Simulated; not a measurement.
# Molecular dynamics, with input and output: CH₄F₂Sn (part 1 of 3)

System: CH₄F₂Sn.
Method: RKS r2SCAN-rvv10/def2-SVP.

The geometry comes from this level: PBE0-D4/def2-TZVP. Figures and captions count atoms from 1; the log counts them from 0 in places.

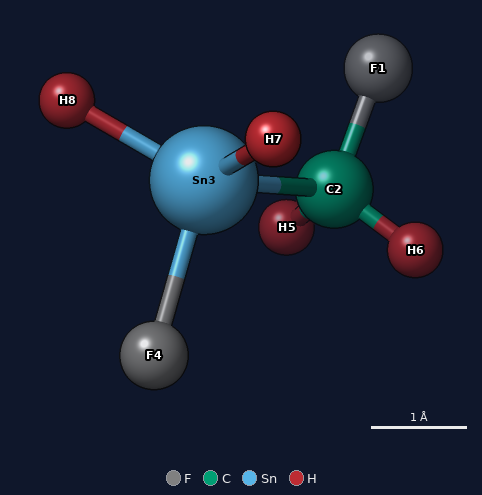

*The starting structure (ball-and-stick view, seen at a tilt; atoms are numbered from 1 in the order of the input). Sticks mark near contacts.*

### Input
```yaml
crystal:
  periodic: [false, false, false]
  atoms:
    - {symbol: F, position_ang: [-0.756085, 1.771124, 0.819012]}
    - {symbol: C, position_ang: [-0.281766, 1.075590, -0.282071]}
    - {symbol: Sn, position_ang: [0.245111, -0.934284, 0.314403]}
    - {symbol: F, position_ang: [0.854151, -1.714403, -1.343208]}
    - {symbol: H, position_ang: [-1.060680, 1.052593, -1.047254]}
    - {symbol: H, position_ang: [0.592558, 1.596341, -0.678391]}
    - {symbol: H, position_ang: [1.581566, -1.019019, 1.366002]}
    - {symbol: H, position_ang: [-1.082754, -1.885143, 0.795707]}
basis:
  gaussian: {orbitals: def2-SVP}
hamiltonian: {xc: {name: r2SCAN}, dispersion: rvv10}
md: {timestep: 2 fs, n_steps: 50, ensemble: nvt_nose_hoover, temperature: 500, initial_velocities: maxwell_boltzmann, seed: 479}
```

Run on 2 threads of AMD EPYC, 23 GiB of memory available, shared host.

Command:
```bash
dft run in.yaml --threads 2 --pin off --events-out ev --progress --plain --max-ram 4352MiB
```

### Output
```
Functional definition: r2SCAN+rVV10
  name "r2SCAN+rVV10"
  cite "Furness, Kaplan, Ning, Perdew & Sun, J. Phys. Chem. Lett. 11, 8208 (2020) doi:10.1021/acs.jpclett.0c02405"
  cite "Furness, Kaplan, Ning, Perdew & Sun, J. Phys. Chem. Lett. 11, 9248 (2020) doi:10.1021/acs.jpclett.0c03077"
  cite "Vydrov & Van Voorhis, J. Chem. Phys. 133, 244103 (2010) doi:10.1063/1.3521275"
  cite "Sabatini, Gorni & de Gironcoli, Phys. Rev. B 87, 041108(R) (2013) doi:10.1103/PhysRevB.87.041108"
  cite "Ning et al., Phys. Rev. B 106, 075422 (2022) doi:10.1103/PhysRevB.106.075422"
  parent "r2scan"
  parameter k0 = 0.174
  parameter k1 = 0.065
  parameter a1 = 4.9479
  exchange = r2scan_x(k0 = k0, k1 = k1, a1 = a1)
  correlation = r2scan_c + rvv10(11.95, 0.0093)
977 factors; their error is unknown
mean field evaluation 1: about -12354.3960 eV, gradient 4.8e1 eV
mean field evaluation 2: about -12341.5941 eV, gradient 9.6e1 eV
mean field evaluation 4: about -12358.8240 eV, gradient 5.4e0 eV
mean field evaluation 8: about -12358.8548 eV, gradient 1.7e-1 eV
mean field -12358.85482230 eV, -454.1795375868 hartree, gradient 3.1e-5 eV, S^2 0.000000; 0 other end points of the search recorded, 0 dependent functions left out
the calculation of the forces begins
reference -12358.85483308 eV, -454.1795379828 hartree; 25, 25 occupied and 63, 63 virtual orbitals, 977 factors
md step     0: t =     0.00 fs  T =   500.0 K  F+E_penalty+E_count = -12358.85482230 eV  E_kin = 0.387780 eV  conserved = -12358.46704230 eV  (26 SCF iters)
these checks for a lower state are left out or cut short: starts, cluster_reference, orbital_swaps, neighbouring_geometries, increment
977 factors; their error is unknown
mean field evaluation 16: about -12358.7570 eV, gradient 5.0e0 eV
mean field -12358.76026336 eV, -454.1760626101 hartree, gradient 1.8e-5 eV, S^2 0.000000; 0 other end points of the search recorded, 0 dependent functions left out
the calculation of the forces begins
reference -12358.76027417 eV, -454.1760630070 hartree; 25, 25 occupied and 63, 63 virtual orbitals, 977 factors
md step     1: t =     2.00 fs  T =   401.4 K  F+E_penalty+E_count = -12358.76026336 eV  E_kin = 0.311273 eV  conserved = -12358.44899641 eV  (30 SCF iters)
[... from here on the SCF iterations and repeated set-up lines of each step are left out, up to the last step ...]
md step     2: t =     4.00 fs  T =   312.9 K  F+E_penalty+E_count = -12358.68766031 eV  E_kin = 0.242711 eV  conserved = -12358.44500253 eV  (29 SCF iters)
md step     3: t =     6.00 fs  T =   316.6 K  F+E_penalty+E_count = -12358.70444577 eV  E_kin = 0.245579 eV  conserved = -12358.45903118 eV  (29 SCF iters)
md step     4: t =     8.00 fs  T =   261.5 K  F+E_penalty+E_count = -12358.64633811 eV  E_kin = 0.202779 eV  conserved = -12358.44389232 eV  (30 SCF iters)
md step     5: t =    10.00 fs  T =   258.1 K  F+E_penalty+E_count = -12358.65781420 eV  E_kin = 0.200177 eV  conserved = -12358.45819958 eV  (30 SCF iters)
md step     6: t =    12.00 fs  T =   239.5 K  F+E_penalty+E_count = -12358.63258612 eV  E_kin = 0.185724 eV  conserved = -12358.44771881 eV  (30 SCF iters)
md step     7: t =    14.00 fs  T =   258.8 K  F+E_penalty+E_count = -12358.64857298 eV  E_kin = 0.200753 eV  conserved = -12358.44905218 eV  (30 SCF iters)
md step     8: t =    16.00 fs  T =   320.2 K  F+E_penalty+E_count = -12358.70459284 eV  E_kin = 0.248310 eV  conserved = -12358.45803946 eV  (30 SCF iters)
md step     9: t =    18.00 fs  T =   295.1 K  F+E_penalty+E_count = -12358.67794817 eV  E_kin = 0.228897 eV  conserved = -12358.45143660 eV  (30 SCF iters)
md step    10: t =    20.00 fs  T =   268.4 K  F+E_penalty+E_count = -12358.65505199 eV  E_kin = 0.208191 eV  conserved = -12358.44989558 eV  (29 SCF iters)
md step    11: t =    22.00 fs  T =   306.8 K  F+E_penalty+E_count = -12358.68413220 eV  E_kin = 0.237961 eV  conserved = -12358.44995356 eV  (30 SCF iters)
md step    12: t =    24.00 fs  T =   358.3 K  F+E_penalty+E_count = -12358.72830945 eV  E_kin = 0.277895 eV  conserved = -12358.45514364 eV  (30 SCF iters)
md step    13: t =    26.00 fs  T =   361.0 K  F+E_penalty+E_count = -12358.73012252 eV  E_kin = 0.279979 eV  conserved = -12358.45596662 eV  (29 SCF iters)
md step    14: t =    28.00 fs  T =   296.5 K  F+E_penalty+E_count = -12358.67248634 eV  E_kin = 0.229930 eV  conserved = -12358.44944304 eV  (30 SCF iters)
md step    15: t =    30.00 fs  T =   254.7 K  F+E_penalty+E_count = -12358.64318111 eV  E_kin = 0.197510 eV  conserved = -12358.45352293 eV  (30 SCF iters)
md step    16: t =    32.00 fs  T =   228.1 K  F+E_penalty+E_count = -12358.61591103 eV  E_kin = 0.176883 eV  conserved = -12358.44780323 eV  (30 SCF iters)
md step    17: t =    34.00 fs  T =   221.6 K  F+E_penalty+E_count = -12358.61626147 eV  E_kin = 0.171849 eV  conserved = -12358.45412881 eV  (27 SCF iters)
md step    18: t =    36.00 fs  T =   203.0 K  F+E_penalty+E_count = -12358.59738272 eV  E_kin = 0.157435 eV  conserved = -12358.45063123 eV  (30 SCF iters)
md step    19: t =    38.00 fs  T =   211.5 K  F+E_penalty+E_count = -12358.59711473 eV  E_kin = 0.164039 eV  conserved = -12358.44478786 eV  (29 SCF iters)
md step    20: t =    40.00 fs  T =   313.6 K  F+E_penalty+E_count = -12358.68794567 eV  E_kin = 0.243195 eV  conserved = -12358.45786802 eV  (30 SCF iters)
md step    21: t =    42.00 fs  T =   359.6 K  F+E_penalty+E_count = -12358.71797448 eV  E_kin = 0.278872 eV  conserved = -12358.45411113 eV  (30 SCF iters)
md step    22: t =    44.00 fs  T =   318.0 K  F+E_penalty+E_count = -12358.68299308 eV  E_kin = 0.246633 eV  conserved = -12358.45334926 eV  (29 SCF iters)
md step    23: t =    46.00 fs  T =   261.0 K  F+E_penalty+E_count = -12358.63069885 eV  E_kin = 0.202437 eV  conserved = -12358.44702071 eV  (30 SCF iters)
md step    24: t =    48.00 fs  T =   268.0 K  F+E_penalty+E_count = -12358.63428706 eV  E_kin = 0.207881 eV  conserved = -12358.44687321 eV  (30 SCF iters)
md step    25: t =    50.00 fs  T =   349.2 K  F+E_penalty+E_count = -12358.70482744 eV  E_kin = 0.270840 eV  conserved = -12358.45655014 eV  (30 SCF iters)
md step    26: t =    52.00 fs  T =   371.4 K  F+E_penalty+E_count = -12358.71533488 eV  E_kin = 0.288023 eV  conserved = -12358.45241057 eV  (29 SCF iters)
md step    27: t =    54.00 fs  T =   327.1 K  F+E_penalty+E_count = -12358.67954692 eV  E_kin = 0.253704 eV  conserved = -12358.45347724 eV  (29 SCF iters)
md step    28: t =    56.00 fs  T =   277.9 K  F+E_penalty+E_count = -12358.63283299 eV  E_kin = 0.215555 eV  conserved = -12358.44719122 eV  (29 SCF iters)
md step    29: t =    58.00 fs  T =   270.7 K  F+E_penalty+E_count = -12358.63042929 eV  E_kin = 0.209968 eV  conserved = -12358.45253413 eV  (30 SCF iters)
md step    30: t =    60.00 fs  T =   248.8 K  F+E_penalty+E_count = -12358.61394324 eV  E_kin = 0.192946 eV  conserved = -12358.45520611 eV  (30 SCF iters)
md step    31: t =    62.00 fs  T =   187.2 K  F+E_penalty+E_count = -12358.54927765 eV  E_kin = 0.145176 eV  conserved = -12358.44018505 eV  (30 SCF iters)
md step    32: t =    64.00 fs  T =   224.9 K  F+E_penalty+E_count = -12358.58946804 eV  E_kin = 0.174446 eV  conserved = -12358.45297314 eV  (29 SCF iters)
md step    33: t =    66.00 fs  T =   292.1 K  F+E_penalty+E_count = -12358.63510670 eV  E_kin = 0.226564 eV  conserved = -12358.44894429 eV  (30 SCF iters)
md step    34: t =    68.00 fs  T =   358.4 K  F+E_penalty+E_count = -12358.68811027 eV  E_kin = 0.277986 eV  conserved = -12358.45371656 eV  (29 SCF iters)
md step    35: t =    70.00 fs  T =   356.9 K  F+E_penalty+E_count = -12358.68811816 eV  E_kin = 0.276805 eV  conserved = -12358.45850579 eV  (29 SCF iters)
md step    36: t =    72.00 fs  T =   255.6 K  F+E_penalty+E_count = -12358.58491226 eV  E_kin = 0.198234 eV  conserved = -12358.43703317 eV  (27 SCF iters)
md step    37: t =    74.00 fs  T =   292.0 K  F+E_penalty+E_count = -12358.62777074 eV  E_kin = 0.226440 eV  conserved = -12358.45461410 eV  (29 SCF iters)
md step    38: t =    76.00 fs  T =   335.4 K  F+E_penalty+E_count = -12358.65715970 eV  E_kin = 0.260115 eV  conserved = -12358.45378608 eV  (30 SCF iters)
md step    39: t =    78.00 fs  T =   311.7 K  F+E_penalty+E_count = -12358.62756092 eV  E_kin = 0.241744 eV  conserved = -12358.44621601 eV  (30 SCF iters)
md step    40: t =    80.00 fs  T =   322.7 K  F+E_penalty+E_count = -12358.64072332 eV  E_kin = 0.250310 eV  conserved = -12358.45449282 eV  (30 SCF iters)
md step    41: t =    82.00 fs  T =   275.6 K  F+E_penalty+E_count = -12358.59140933 eV  E_kin = 0.213758 eV  conserved = -12358.44528830 eV  (30 SCF iters)
md step    42: t =    84.00 fs  T =   279.1 K  F+E_penalty+E_count = -12358.60006714 eV  E_kin = 0.216432 eV  conserved = -12358.45466126 eV  (30 SCF iters)
md step    43: t =    86.00 fs  T =   257.2 K  F+E_penalty+E_count = -12358.58066904 eV  E_kin = 0.199507 eV  conserved = -12358.45555360 eV  (30 SCF iters)
md step    44: t =    88.00 fs  T =   161.8 K  F+E_penalty+E_count = -12358.48716597 eV  E_kin = 0.125485 eV  conserved = -12358.43877363 eV  (28 SCF iters)
md step    45: t =    90.00 fs  T =   228.7 K  F+E_penalty+E_count = -12358.54763237 eV  E_kin = 0.177352 eV  conserved = -12358.44997810 eV  (30 SCF iters)
md step    46: t =    92.00 fs  T =   316.9 K  F+E_penalty+E_count = -12358.61288519 eV  E_kin = 0.245772 eV  conserved = -12358.45054554 eV  (30 SCF iters)
md step    47: t =    94.00 fs  T =   381.2 K  F+E_penalty+E_count = -12358.66584459 eV  E_kin = 0.295620 eV  conserved = -12358.45851775 eV  (28 SCF iters)
md step    48: t =    96.00 fs  T =   355.9 K  F+E_penalty+E_count = -12358.63504385 eV  E_kin = 0.276054 eV  conserved = -12358.45247540 eV  (30 SCF iters)
md step    49: t =    98.00 fs  T =   283.5 K  F+E_penalty+E_count = -12358.56022972 eV  E_kin = 0.219907 eV  conserved = -12358.43836506 eV  (30 SCF iters)
these checks for a lower state are left out or cut short: starts, cluster_reference, orbital_swaps, neighbouring_geometries, increment
977 factors; their error is unknown
mean field -12358.63547053 eV, -454.1714765581 hartree, gradient 1.9e-5 eV, S^2 0.000000; 0 other end points of the search recorded, 0 dependent functions left out
the calculation of the forces begins
reference -12358.63548158 eV, -454.1714769641 hartree; 25, 25 occupied and 63, 63 virtual orbitals, 977 factors
977 factors; their error is unknown
mean field evaluation 416: about -12358.6355 eV, gradient 9.0e-5 eV
mean field -12358.63547053 eV, -454.1714765581 hartree, gradient 1.9e-5 eV, S^2 0.000000; 1 other end points of the search recorded, 0 dependent functions left out
the calculation of the forces begins
reference -12358.63548158 eV, -454.1714769641 hartree; 25, 25 occupied and 63, 63 virtual orbitals, 977 factors
md step    50: t =   100.00 fs  T =   365.6 K  F+E_penalty+E_count = -12358.63547053 eV  E_kin = 0.283517 eV  conserved = -12358.45468796 eV  (28 SCF iters)
```

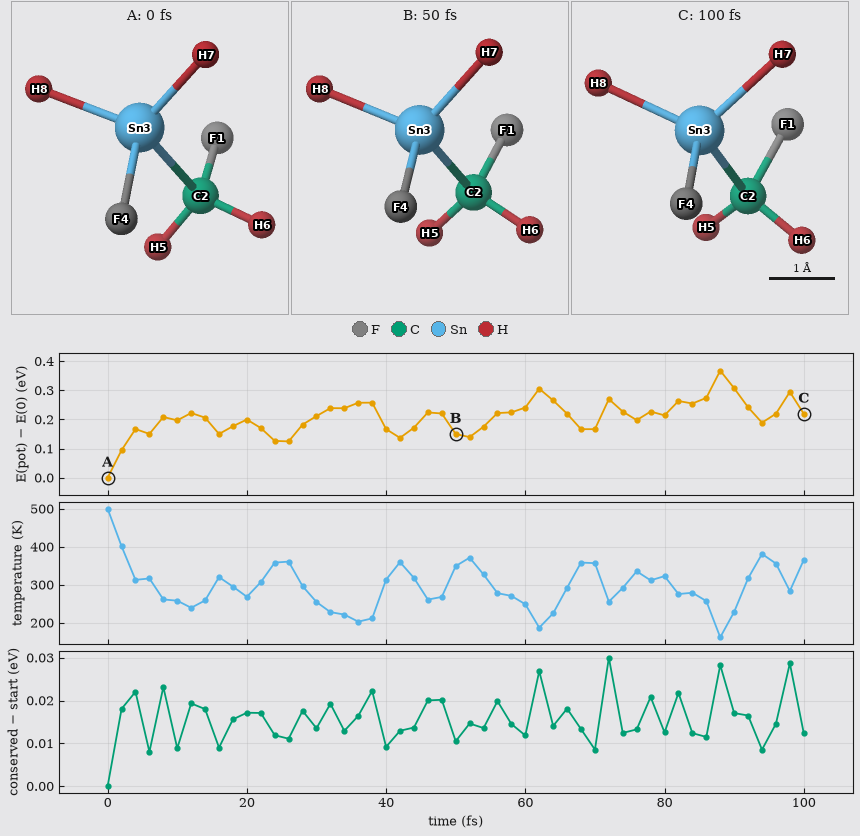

*Frames of the molecular dynamics (ball-and-stick, seen at an oblique angle) above the curves, on which the letters mark them.*

The trajectory kept here has 51 frames over 100 fs. The temperature starts at 500 K, ranges from 162 to 500 K and averages 296 K over the second half. The potential energy ends 0.219 eV above its first value. The conserved quantity stays within 0.03 eV. After an unweighted best fit of the last frame on the first, the root-mean-square displacement is 0.33 Å.

```
Total energy: -12358.63548158 eV, -454.1714769641 hartree
Atom 0 at    -0.472590     1.627909     0.953004 Å, force    -0.270219     0.103186     0.655976 eV/Å
Atom 1 at    -0.564365     1.023091    -0.301843 Å, force    -0.860582     1.270662    -0.090450 eV/Å
Atom 2 at     0.200143    -0.885721     0.265061 Å, force     0.442681    -0.748326     0.744107 eV/Å
Atom 3 at     1.090808    -1.876073    -1.172462 Å, force    -0.197929     0.176945     0.124601 eV/Å
Atom 4 at    -1.611867     1.204876    -0.677509 Å, force     0.611236    -0.694538     0.191742 eV/Å
Atom 5 at     0.083288     1.635661    -0.920193 Å, force     0.504746    -0.100417    -0.791362 eV/Å
Atom 6 at     1.481054    -0.518660     1.447948 Å, force    -0.596986    -0.224995    -0.630132 eV/Å
Atom 7 at    -1.062296    -1.924355     0.888736 Å, force     0.367054     0.217483    -0.204482 eV/Å
Dipole moment:    -0.305963     0.237975     0.030985 e Å
```

### Trajectory as extended XYZ (Å, eV, eV/Å), 51 frames, from step=0 to step=50
```
8
Properties=species:S:1:pos:R:3:forces:R:3 step=0 time_fs=0.0 energy=-12358.85482 temperature=500.0
F    -0.7561    1.7711    0.8190   -0.0041  -0.0383   0.0757
C    -0.2818    1.0756   -0.2821   -0.1343   0.1272   0.4131
Sn    0.2451   -0.9343    0.3144   -0.0936   0.0986   0.2902
F     0.8542   -1.7144   -1.3432    0.1679  -0.2299  -0.4358
H    -1.0607    1.0526   -1.0473   -0.2318  -0.0490  -0.3124
H     0.5926    1.5963   -0.6784    0.3171   0.1316  -0.1901
H     1.5816   -1.0190    1.3660    0.0888   0.0121   0.1012
H    -1.0828   -1.8851    0.7957   -0.1099  -0.0524   0.0582
8
Properties=species:S:1:pos:R:3:forces:R:3 step=1 time_fs=2.0 energy=-12358.76026 temperature=401.4
F    -0.7531    1.7745    0.8263    0.0674   0.0954  -0.0122
C    -0.3012    1.0930   -0.2868    1.8126   0.1579   0.4907
Sn    0.2453   -0.9348    0.3121   -0.7732   0.3516  -0.1014
F     0.8588   -1.7220   -1.3324    0.2426  -0.2778  -0.6322
H    -1.0801    1.0686   -1.0308   -0.4602   0.0899  -0.7496
H     0.6733    1.5625   -0.6807   -1.3451  -0.3230   0.3130
H     1.5366   -1.0344    1.3360    0.7624   0.0401   0.5970
H    -1.0337   -1.9255    0.8037   -0.3064  -0.1340   0.0947
8
Properties=species:S:1:pos:R:3:forces:R:3 step=2 time_fs=4.0 energy=-12358.68766 temperature=312.9
F    -0.7500    1.7781    0.8336    0.1251   0.2008  -0.0859
C    -0.3148    1.1110   -0.2900    1.5208  -0.4038   0.0796
Sn    0.2452   -0.9351    0.3097   -1.1686   0.4182  -0.1500
F     0.8640   -1.7301   -1.3229    0.3027  -0.3083  -0.7810
H    -1.1172    1.0880   -1.0430    0.2255   0.1752  -0.2049
H     0.7025    1.5162   -0.6711   -1.6759  -0.0713   0.3059
H     1.5209   -1.0483    1.3289    0.9974   0.0822   0.7590
H    -0.9964   -1.9710    0.8154   -0.3270  -0.0930   0.0771
8
Properties=species:S:1:pos:R:3:forces:R:3 step=3 time_fs=6.0 energy=-12358.70445 temperature=316.6
F    -0.7466    1.7821    0.8406    0.1609   0.2588  -0.1442
C    -0.3236    1.1276   -0.2929   -0.2187  -1.2360   0.0650
Sn    0.2448   -0.9353    0.3073   -1.0235   0.2597   0.3070
F     0.8698   -1.7388   -1.3150    0.3426  -0.3192  -0.8673
H    -1.1456    1.1141   -1.0631    0.8235   0.1623   0.3857
H     0.6676    1.4672   -0.6497   -0.4647   0.6394  -0.1645
H     1.5433   -1.0590    1.3509    0.5687   0.1634   0.4067
H    -0.9716   -2.0200    0.8299   -0.1887   0.0716   0.0116
```

The run behind this (8 atoms in its input) needed 75 s (wall time) on 2 threads of AMD EPYC 9B45. The machine was shared with other jobs. The program was a development build.
